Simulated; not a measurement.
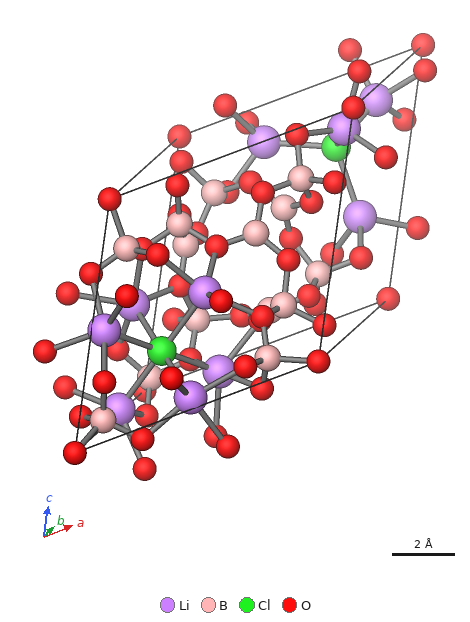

**Figure 1.** The structure as given in the input (ball-and-stick view of the cell of the calculation, seen slightly off an axis; bonded neighbours outside the cell are drawn too).

**Field-gradient calculation of Li10B14Cl2O25 (part 1 of 3)**

The run: field-gradient calculation of Li10B14Cl2O25 (51 atoms in the cell). Method and program: DFT, PBE, plane waves, PAW, spin-polarised.

The structure derives from a Materials Project entry.

Input file
```yaml
crystal:
  lattice:
    - [0.0, 6.117846, 6.117846]
    - [6.117846, 0.0, 6.117846]
    - [6.117846, 6.117846, 0.0]
  atoms:
    - { symbol: Li, position: [0.8649416667, 0.8649416667, 0.8649416667] }
    - { symbol: Li, position: [0.8649416667, 0.405175, 0.8649416667] }
    - { symbol: Li, position: [0.8649416667, 0.8649416667, 0.405175] }
    - { symbol: Li, position: [0.405175, 0.8649416667, 0.8649416667] }
    - { symbol: Li, position: [0.04333, 0.45667, 0.45667] }
    - { symbol: Li, position: [0.04333, 0.45667, 0.04333] }
    - { symbol: Li, position: [0.04333, 0.04333, 0.45667] }
    - { symbol: Li, position: [0.45667, 0.45667, 0.04333] }
    - { symbol: Li, position: [0.45667, 0.04333, 0.45667] }
    - { symbol: Li, position: [0.45667, 0.04333, 0.04333] }
    - { symbol: B, position: [0.197447, 0.600851, 0.600851] }
    - { symbol: B, position: [0.600851, 0.600851, 0.197447] }
    - { symbol: B, position: [0.600851, 0.197447, 0.600851] }
    - { symbol: B, position: [0.600851, 0.600851, 0.600851] }
    - { symbol: B, position: [0.080953, 0.080953, 0.080953] }
    - { symbol: B, position: [0.080953, 0.757141, 0.080953] }
    - { symbol: B, position: [0.080953, 0.080953, 0.757141] }
    - { symbol: B, position: [0.757141, 0.080953, 0.080953] }
    - { symbol: B, position: [0.250511, 0.749489, 0.749489] }
    - { symbol: B, position: [0.250511, 0.749489, 0.250511] }
    - { symbol: B, position: [0.250511, 0.250511, 0.749489] }
    - { symbol: B, position: [0.749489, 0.749489, 0.250511] }
    - { symbol: B, position: [0.749489, 0.250511, 0.749489] }
    - { symbol: B, position: [0.749489, 0.250511, 0.250511] }
    - { symbol: Cl, position: [0.25, 0.25, 0.25] }
    - { symbol: Cl, position: [0.75, 0.75, 0.75] }
    - { symbol: O, position: [0.70365, 0.102264, 0.2577] }
    - { symbol: O, position: [0.70365, 0.2577, 0.936386] }
    - { symbol: O, position: [0.70365, 0.936386, 0.102264] }
    - { symbol: O, position: [0.102264, 0.2577, 0.70365] }
    - { symbol: O, position: [0.2577, 0.70365, 0.102264] }
    - { symbol: O, position: [0.936386, 0.102264, 0.70365] }
    - { symbol: O, position: [0.2577, 0.102264, 0.936386] }
    - { symbol: O, position: [0.102264, 0.936386, 0.2577] }
    - { symbol: O, position: [0.936386, 0.70365, 0.2577] }
    - { symbol: O, position: [0.102264, 0.70365, 0.936386] }
    - { symbol: O, position: [0.2577, 0.936386, 0.70365] }
    - { symbol: O, position: [0.936386, 0.2577, 0.102264] }
    - { symbol: O, position: [0.195745, 0.438891, 0.75829] }
    - { symbol: O, position: [0.195745, 0.75829, 0.607074] }
    - { symbol: O, position: [0.195745, 0.607074, 0.438891] }
    - { symbol: O, position: [0.438891, 0.75829, 0.195745] }
    - { symbol: O, position: [0.75829, 0.195745, 0.438891] }
    - { symbol: O, position: [0.607074, 0.438891, 0.195745] }
    - { symbol: O, position: [0.75829, 0.438891, 0.607074] }
    - { symbol: O, position: [0.438891, 0.607074, 0.75829] }
    - { symbol: O, position: [0.607074, 0.195745, 0.75829] }
    - { symbol: O, position: [0.438891, 0.195745, 0.607074] }
    - { symbol: O, position: [0.75829, 0.607074, 0.195745] }
    - { symbol: O, position: [0.607074, 0.75829, 0.438891] }
    - { symbol: O, position: [0.0, 0.0, 0.0] }
  symmetry: { detect: false }
kpoints:
  mp_grid: { grid: [3, 3, 3] }
scf:
  occupations: { method: fermi_dirac, width: 0.02 }
hamiltonian:
  xc: pbe
  pseudopotentials: { kind: paw }
output:
  forces: true
  stress: true
  populations: true
  efg:
    quadrupole_moments_barn: { Li: -0.0401, B: 0.04059, Cl: -0.08112, O: -0.02558 }
    contact_densities: true
  write_density: true
  write_potential: true
  elf: true
  volumetric_format: npy
magnetization:
  spin_polarized: true
```

Run on 1 thread of Arm Neoverse V2, 24 GiB of memory available, shared host.

Launched with:
```bash
dft run input.yaml --threads 1 --pin off --max-ram 3072MiB --backend cpu --events-out ev --progress --plain --runs-dir out
```

What the program printed
```
Engine: dft, aarch64-unknown-linux-gnu
Pseudopotentials: kind: paw
Pseudopotential: Li, paw, valence charge 3, recommended cutoff 420 eV (normal), Li.paw
Pseudopotential: B, paw, valence charge 3, recommended cutoff 420 eV (normal), B.paw
Pseudopotential: Cl, paw, valence charge 7, recommended cutoff 420 eV (normal), Cl.paw
Pseudopotential: O, paw, valence charge 6, recommended cutoff 420 eV (normal), O.paw
Functional definition: PBE
  parameter kappa = 0.804
  parameter beta = 0.06672455060314922
  exchange = pbe_x(kappa = kappa, mu = beta*pi^2/3)
  correlation = pbe_c(beta = beta)
Crystal: 51 atoms, lattice volume = 457.958 Å³
Basis set: ecut = 420 eV, 8873 PW (Γ), exchange–correlation on 120×120×120 points (8 copies of the dense FFT grid, shifted against one another)
Bands: 169, of which v1, the nominal top of the filled ones, is band 118 counted from 1 (117 counted from 0)
Symmetry: 1 space group operations
k-points: 14 of 27 (time reversal used)
Non-local potential: Li, projectors of the file, l = 0: 3, l = 1: 2, l = 2: 1
Non-local potential: B, projectors of the file, l = 0: 2, l = 1: 2, l = 2: 1
Non-local potential: Cl, projectors of the file, l = 0: 2, l = 1: 2, l = 2: 2
Non-local potential: O, projectors of the file, l = 0: 2, l = 1: 2, l = 2: 1
PAW form: soft (Blöchl's): semilocal exchange-correlation on the pseudo side does not see the compensation charge
PAW one-centre angular grid: Li, 110 points (default); XC on 64 Gauss nodes
PAW one-centre angular grid: B, 110 points (default); XC on 64 Gauss nodes
PAW one-centre angular grid: Cl, 110 points (default); XC on 64 Gauss nodes
PAW one-centre angular grid: O, 110 points (default); XC on 64 Gauss nodes
Initial density: superposition of atomic densities (chi_scale 0.1, normalization cell, long waves kept (reshape's long-wave potential 0.17 eV rms))
Initial wavefunctions: pseudopotential atomic-orbital guess
Functional: x = pbe(κ = 0.804, μ = 0.2195149727645171), c = pbe(β = 0.06672455060314922)
SCF iter   1: F=—  HF=-20644.977527 eV  |F-HF|=—  |Δ(HF+E_count)|=         —  Δρ=5.09e-2 (↑5.09e-2 ↓5.09e-2)  dr2=4.06e1  dr2_m=0.00e0  M=0.000 μB ∫|m|=0.000 μB  β_m=0.30  ethr=3.10e-3  ⟨swp⟩=6.8  Hψ=11130  notcnv=0  defer=109
preconditioner: auto → Resta (q_TF=auto, 2.443 Å⁻¹)  ε∞=3.0  [insulator: Δε(μ)=7.253 eV  Ē_g=18.061 eV  σ=0.020 eV  W_gap=1.00  n_scr=112 (ndim 8)  ℏωp=25.5 eV  f_vac=0.000  D(μ)=0.00/eV (n_scr^D=0)  ε∞_Penn≈3.0]
spin=Collinear: Resta preconditioning applied to the charge; magnetization (m = ρ↑ − ρ↓) channel mixes plain (no charge-response kernel on spin).
SCF iter   2: F=—  HF=-20636.408435 eV  |F-HF|=—  |Δ(HF+E_count)|=    8.57e0  Δρ=2.76e-2 (↑2.76e-2 ↓2.76e-2)  dr2=1.19e1  dr2_m=0.00e0  M=0.000 μB ∫|m|=0.000 μB  β_m=0.45  ethr=3.10e-3  ⟨swp⟩=3.0  Hψ=4190  notcnv=0  defer=592
SCF iter   3: F=—  HF=-20633.942494 eV  |F-HF|=—  |Δ(HF+E_count)|=    2.47e0  Δρ=1.10e-2 (↑1.10e-2 ↓1.10e-2)  dr2=1.56e0  dr2_m=0.00e0  M=0.000 μB ∫|m|=0.000 μB  β_m=0.66  ethr=3.10e-3  ⟨swp⟩=3.2  Hψ=3246  notcnv=0  defer=592
SCF iter   4: F=—  HF=-20633.838778 eV  |F-HF|=—  |Δ(HF+E_count)|=   1.04e-1  Δρ=1.82e-3 (↑1.82e-3 ↓1.82e-3)  dr2=5.20e-2  dr2_m=0.00e0  M=0.000 μB ∫|m|=0.000 μB  β_m=0.68  ethr=6.62e-4  ⟨swp⟩=4.2  Hψ=4474  notcnv=0  defer=589
SCF iter   5: F=—  HF=-20633.852398 eV  |F-HF|=—  |Δ(HF+E_count)|=   1.36e-2  Δρ=9.40e-4 (↑9.40e-4 ↓9.40e-4)  dr2=1.24e-2  dr2_m=0.00e0  M=0.000 μB ∫|m|=0.000 μB  β_m=0.72  ethr=2.20e-5  ⟨swp⟩=3.0  Hψ=3428  notcnv=0  defer=589
SCF iter   6: F=—  HF=-20633.858543 eV  |F-HF|=—  |Δ(HF+E_count)|=   6.14e-3  Δρ=2.37e-4 (↑2.37e-4 ↓2.37e-4)  dr2=9.31e-4  dr2_m=0.00e0  M=0.000 μB ∫|m|=0.000 μB  β_m=0.80  ethr=5.24e-6  ⟨swp⟩=3.0  Hψ=3428  notcnv=0  defer=589
SCF iter   7: F=—  HF=-20633.859711 eV  |F-HF|=—  |Δ(HF+E_count)|=   1.17e-3  Δρ=1.28e-4 (↑1.28e-4 ↓1.28e-4)  dr2=2.19e-4  dr2_m=0.00e0  M=0.000 μB ∫|m|=0.000 μB  β_m=0.72  ethr=3.94e-7  ⟨swp⟩=2.0  Hψ=3392  notcnv=0  defer=589
SCF iter   8: F=—  HF=-20633.859760 eV  |F-HF|=—  |Δ(HF+E_count)|=   4.90e-5  Δρ=2.98e-5 (↑2.98e-5 ↓2.98e-5)  dr2=1.74e-5  dr2_m=0.00e0  M=0.000 μB ∫|m|=0.000 μB  β_m=0.81  ethr=9.28e-8  ⟨swp⟩=2.0  Hψ=3235  notcnv=0  defer=589
SCF iter   9: F=—  HF=-20633.860420 eV  |F-HF|=—  |Δ(HF+E_count)|=   6.60e-4  Δρ=6.68e-6 (↑6.68e-6 ↓6.68e-6)  dr2=9.99e-7  dr2_m=0.00e0  M=0.000 μB ∫|m|=0.000 μB  β_m=0.90  ethr=7.39e-9  ⟨swp⟩=2.0  Hψ=3868  notcnv=0  defer=589
iter 10 met the thresholds in force, and the SCF goes on: an eigenvalue changes by 0.09 meV, over its tolerance of 0.07 meV (output.eigenvalues, Limitations)
SCF iter  10: F=-20633.860423 eV  HF=-20633.860423 eV  |F-HF|=6.51e-8  |Δ(HF+E_count)|=   2.56e-6  Δρ=1.55e-6 (↑1.55e-6 ↓1.55e-6)  dr2=5.23e-8  dr2_m=0.00e0  M=0.000 μB ∫|m|=0.000 μB  β_m=0.91  ethr=4.24e-11  ⟨swp⟩=18.0  Hψ=21808  notcnv=0
SCF iter  11: F=-20633.860423 eV  HF=-20633.860423 eV  |F-HF|=1.82e-9  |Δ(HF+E_count)|=   8.22e-8  Δρ=4.00e-7 (↑4.00e-7 ↓4.00e-7)  dr2=2.95e-9  dr2_m=0.00e0  M=0.000 μB ∫|m|=0.000 μB  ethr=2.21e-11  ⟨swp⟩=6.0  Hψ=12108  notcnv=0
SCF 1 converged in 11 iterations: F = -20633.860423 eV  dr2 = 2.95e-9
  greatest PAW one-centre occupation: 1.000 electrons in one spin orbital (limit 2), on the Li atom at site 1 (counted from 0), in its partial waves of l = 0
```

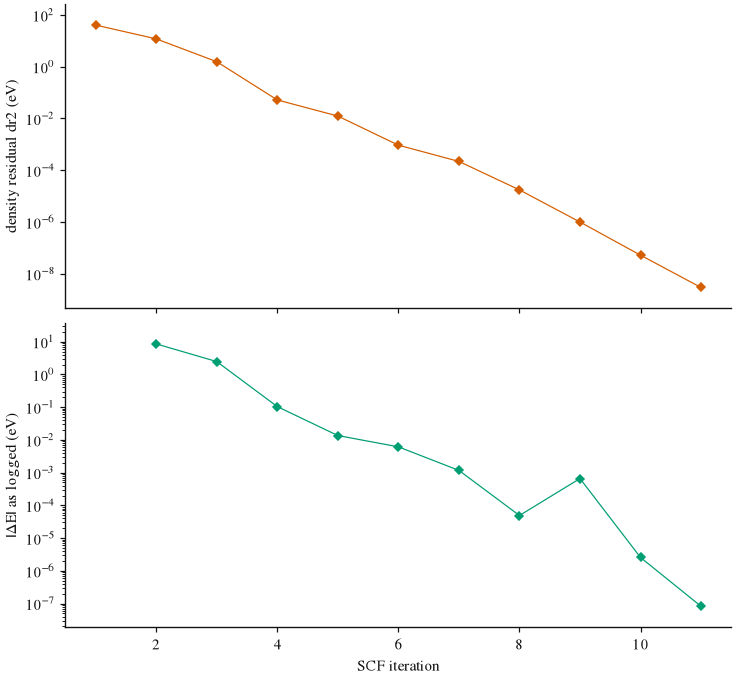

**Figure 2.** Convergence of the self-consistent field: density residual dr2 and size of the energy change against the SCF iteration. The residual falls at every step.

```
SCF converged after 11 iterations
an eigenvalue changed by more than its tolerance at an iteration that met the thresholds in force, so the SCF went on 1 time: the last check found none over its tolerance
Magnetization: 0.0000 μB (118.0000 up, 118.0000 down)
Absolute magnetization: 0.0000 μB (∫|ρ↑−ρ↓|)
Spin contamination: 0.0000 ħ² per cell (⟨S²⟩ above its minimum at these occupations)
Per-site moments (μB) at R_I (Å): [(0.0, 0.833900138158215), (0.0, 0.8339001381476628), (0.0, 0.833900138147663), (0.0, 0.8339001381476628), (0.0, 0.857650823717203), (0.0, 0.857650823717203), (0.0, 0.857650823717203), (0.0, 0.857650823717203), (0.0, 0.857650823717203), (0.0, 0.857650823717203), (0.0, 0.570245195682089), (0.0, 0.570245195682089), (0.0, 0.5702451956820891), (0.0, 0.5702451956820892), (0.0, 0.5942800430381094), (0.0, 0.5942800430381094), (0.0, 0.5942800430381094), (0.0, 0.5942800430381094), (0.0, 0.6121816902599672), (0.0, 0.612181690259967), (0.0, 0.612181690259967), (0.0, 0.6121816902599672), (0.0, 0.6121816902599672), (0.0, 0.6121816902599669), (0.0, 1.0431095670765), (0.0, 1.0048254047331349), (0.0, 0.5942800430381094), (0.0, 0.5942800430381096), (0.0, 0.5942800430381096), (0.0, 0.5942800430381094), (0.0, 0.5942800430381094), (0.0, 0.5942800430381096), (0.0, 0.5942800430381094), (0.0, 0.5942800430381094), (0.0, 0.5942800430381096), (0.0, 0.5942800430381096), (0.0, 0.5942800430381096), (0.0, 0.5942800430381094), (0.0, 0.5702451956820895), (0.0, 0.570245195682089), (0.0, 0.5702451956820898), (0.0, 0.5702451956820895), (0.0, 0.5702451956820895), (0.0, 0.5702451956820898), (0.0, 0.5702451956820892), (0.0, 0.5702451956820892), (0.0, 0.5702451956820891), (0.0, 0.5702451956820898), (0.0, 0.570245195682089), (0.0, 0.5702451956820892), (0.0, 0.7076948973191745)]
Free energy (F): -20633.860423 eV
Harris-Foulkes:  -20633.860423 eV  (|F-HF|=1.82e-9)
Internal energy: -20633.860423 eV  (E = F + TS)
E sigma→0 (E₀):  -20633.860423 eV
Fermi energy:    6.702354 eV
--- Per-component energies (eV) ---
  E_band       = -1467.150259
  E_kinetic    = 5669.393358
  E_local      = -13870.425684  (includes V_loc(G=0)·N_el)
  E_nonlocal   = 1086.332937
  E_hartree    = 5001.020945
  E_xc         = -2623.361162
  E_vxc        = -3280.319311  (∫ρ·V_xc dr)
  E_paw        = -6600.384278  (= ΣΔE_a)
  E_vpaw       = -1074.236101  (= ΣTr[D̂ρ^β])
  E_aug_tail   = 0.063674  (compensation charges beyond the density's cutoff)
  E_ewald      = -9296.500212
  E_smearing   = -0.000000  (= −TS)
  E_closure    = -0.000000  (closes the sum)
  Σ components = -20633.860423   (vs F -20633.860423, Δ=0.00e0)
--- Forces (eV/Å), atoms counted from 1 ---
  atom   1  Li     0.04926583     0.04926705     0.04926694
  atom   2  Li    -0.04926862     0.04926780    -0.04926600
  atom   3  Li    -0.04926582    -0.04926730     0.04926683
  atom   4  Li     0.04926821    -0.04926793    -0.04926579
  atom   5  Li     0.00658775     0.00000271     0.00000034
  atom   6  Li     0.00000215    -0.00658721    -0.00000079
  atom   7  Li     0.00000012    -0.00000008    -0.00658682
  atom   8  Li    -0.00000053    -0.00000046     0.00658692
  atom   9  Li    -0.00000193     0.00658693    -0.00000060
  atom  10  Li    -0.00658785    -0.00000261     0.00000006
  atom  11  B     -0.00440360     0.00439693     0.00440091
  atom  12  B      0.00440062     0.00440182    -0.00439833
  atom  13  B      0.00440363    -0.00439640     0.00440157
  atom  14  B     -0.00439938    -0.00440112    -0.00440035
  atom  15  B     -0.00682340    -0.00682235    -0.00682104
  atom  16  B      0.00682143    -0.00682333     0.00682213
  atom  17  B      0.00682356     0.00682248    -0.00682097
  atom  18  B     -0.00682099     0.00682347     0.00682244
  atom  19  B     -0.01079906     0.00000058    -0.00000073
  atom  20  B     -0.00000023     0.01079998    -0.00000175
  atom  21  B      0.00000031     0.00000005     0.01079823
  atom  22  B     -0.00000071     0.00000038    -0.01079942
  atom  23  B      0.00000031    -0.01079984    -0.00000226
  atom  24  B      0.01079876     0.00000019    -0.00000096
  atom  25  Cl     0.00000003     0.00000008    -0.00000004
  atom  26  Cl     0.00000004     0.00000005    -0.00000005
  atom  27  O     -0.00175810     0.02069394    -0.02502540
  atom  28  O      0.02502853     0.00175673     0.02069473
  atom  29  O     -0.02069610    -0.02503118     0.00175510
  atom  30  O      0.02069140    -0.02501975    -0.00176153
  atom  31  O     -0.02502964    -0.00175590     0.02069541
  atom  32  O     -0.02502863     0.00175633    -0.02069458
  atom  33  O     -0.02069164     0.02502036    -0.00176136
  atom  34  O      0.02502921    -0.00175593    -0.02069478
  atom  35  O      0.02069554     0.02503062     0.00175538
  atom  36  O      0.00175779    -0.02069417    -0.02502579
  atom  37  O      0.00175891     0.02069359     0.02502641
  atom  38  O     -0.00175914    -0.02069352     0.02502643
  atom  39  O     -0.00428468     0.02561194    -0.03575306
  atom  40  O      0.03575088     0.00428630     0.02561109
  atom  41  O     -0.02560504    -0.03575195     0.00429708
  atom  42  O      0.02560755    -0.03574991    -0.00429187
  atom  43  O     -0.03575111    -0.00428581     0.02561096
  atom  44  O     -0.03575081     0.00428854    -0.02560889
  atom  45  O     -0.02560871     0.03575065    -0.00429084
  atom  46  O      0.03575142    -0.00429109    -0.02560736
  atom  47  O      0.02560502     0.03575257     0.00429720
  atom  48  O      0.00428312    -0.02561351    -0.03575302
  atom  49  O      0.00429533     0.02560501     0.03575046
  atom  50  O     -0.00429188    -0.02560751     0.03575013
  atom  51  O      0.00000013    -0.00000033     0.00000363
  max |Σ_I F_I| component: 6.01e-6 eV/Å
--- Stress (GPa, compression-positive) ---
       -0.514956      -0.000002      -0.000000
       -0.000002      -0.514957      -0.000001
       -0.000000      -0.000001      -0.514959
  P = ⅓ Tr σ = -0.5150 GPa (-5.150 kbar)
```

Run time: the run behind this (51 atoms in its input) took 4.8 min on one thread of Arm Neoverse V2. The machine was shared, and the program was a development build.
